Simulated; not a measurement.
# Zone-centre vibrations of BaC₂

BaC₂ in the tetragonal space group I4/mmm, a = 4.314 Å and c = 7.170 Å. Zone-centre modes computed with PBEsol by linear response, at the computed lattice constants. Each line is drawn with a width of 10 cm⁻¹, chosen for the plot; the lines are those of transverse modes, and the longitudinal ones of polar modes lie higher.

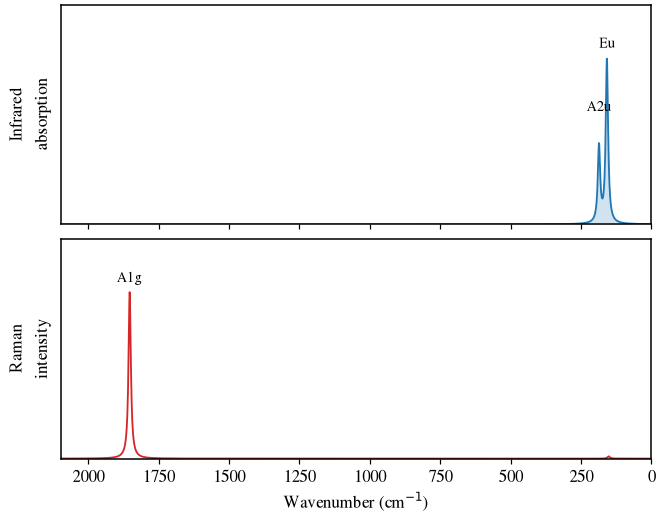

Of the 9 modes at the zone centre three are acoustic. The other 6 lie at four frequencies. In the infrared spectrum the Eu mode at 158.0 cm⁻¹ stands out. In the Raman spectrum the A1g mode at 1852.4 cm⁻¹ stands out. No mode appears in both spectra, as must be in a crystal with inversion symmetry. Away from the zone centre this structure has imaginary frequencies with PBEsol, so it isn't stable at this level.

| frequency (cm⁻¹) | modes | symmetry | infrared (strongest = 100) | Raman (strongest = 100) |
| --- | --- | --- | --- | --- |
| 151.4 | 2 | Eg | 0 | 1.4 |
| 158.0 | 2 | Eu | 100 | 0 |
| 186.1 | 1 | A2u | 47 | 0 |
| 1852.4 | 1 | A1g | 0 | 100 |

The run says nothing on whether this crystal structure is the stable one.

Cost of the run (DFPT phonons and Raman tensors, PBEsol, BaC2, 3 atoms, k-mesh 8×8×8, cutoff 420 eV): 74 s of wall time on 4 threads of Arm Neoverse V2, shared host.
